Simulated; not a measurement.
# K₂MgCl₄: crystal structure

K₂MgCl₄, tetragonal, space group I4/mmm (No. 139), a = 4.920 Å and c = 15.464 Å. This is the relaxed structure, by PBEsol.

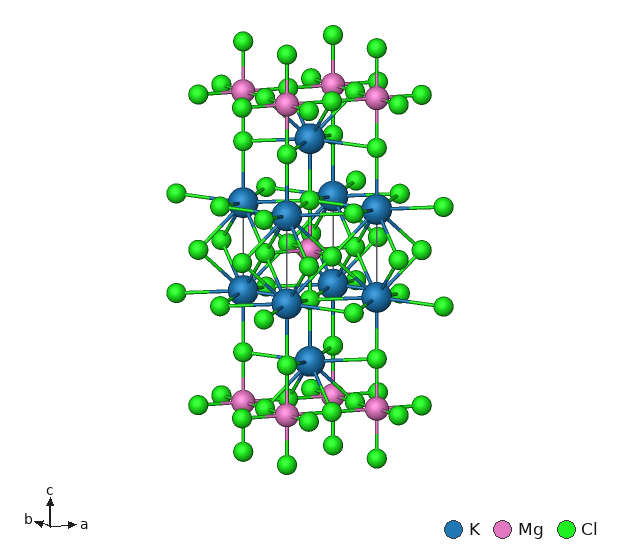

Atoms beyond the cell are drawn where they complete the neighbours of those inside.

**How many Cl atoms surround each K, and how far away?** Nine Cl, one at 3.06 Å and eight at 3.29–3.49 Å.

**How many Cl atoms surround each Mg, and how are they arranged?** Six Cl, at the corners of an octahedron, 2.46–2.48 Å away.

The run says nothing on whether this crystal structure is the stable one.

Measured cost: 17 s on 4 threads of Arm Neoverse V2, shared host (cell relaxation, PBEsol, K2MgCl4, 7 atoms, k-mesh 8×8×8, cutoff 420 eV).
